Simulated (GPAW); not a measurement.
System: rocksalt PbSe, space group Fm-3m, 2 atoms in the primitive cell; cubic a = 6.121 Å. Starting point: PBE, GPAW PAW data sets (gpaw-data 1.2.1), no spin polarisation, no spin-orbit coupling, 4×4×4 k mesh, 500 eV cutoff, Fermi-Dirac smearing of 0.001 eV (GPAW 26.7.0). Many-body step: G0W0 with response cutoff 200 eV, frequency model plasmon pole and response bands 368, extrapolated in the response cutoff.

In PBE the smallest gap over these k points is 0.24 eV, with direct gaps of 0.24 eV at L and 6.58 eV at Γ.

Q: What does G0W0 give?

A: Over the k points that were corrected, the smallest gap goes from 0.24 eV in PBE (direct at L) to 0.45 eV in G0W0 (direct at L), a change of +0.21 eV. Counted from the valence top, the lowest empty level moves by +0.21 eV at L and +0.43 eV at Γ: a spread of 0.22 eV on a mean of 0.32 eV, so one scissor shift doesn't describe them. Only one empty level a point was corrected, so a higher one could drop under them. The top filled level also moves against the valence top, by −0.17 eV at Γ. The quasiparticle weight (renormalisation factor) lies between 0.77 and 0.80 for the top filled and first empty levels.

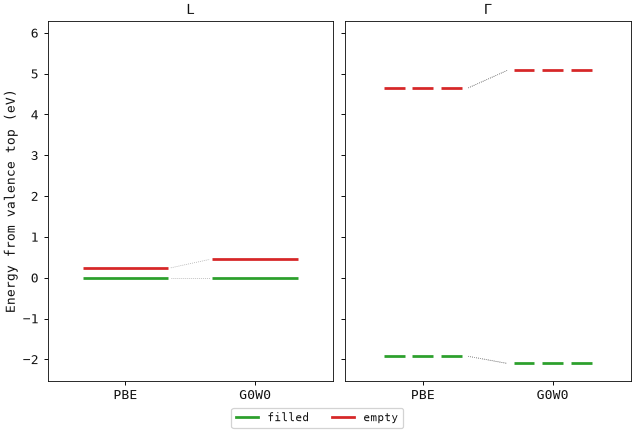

Levels at L and Γ in PBE and in G0W0, each set counted from its own valence top. Degenerate partners of corrected states are drawn at the same energy.

| k point | PBE direct gap (eV) | G0W0 direct gap (eV) |
| --- | --- | --- |
| L | 0.24 | 0.45 |
| Γ | 6.58 | 7.18 |

The k mesh is coarse (spacing up to 0.44 Å⁻¹), so the values aren't converged. The quasiparticle gap is taken among the few k points that were corrected. The long-wavelength limit can be off by a per cent or two. Spin-orbit coupling is left out, which matters for Pb and Se. The mesh is finite, so these values aren't fully converged.

The GPAW run behind this (2 atoms in its input) took 17 min of wall time on one thread of Arm Neoverse V1. The host was shared, so the time is rough.
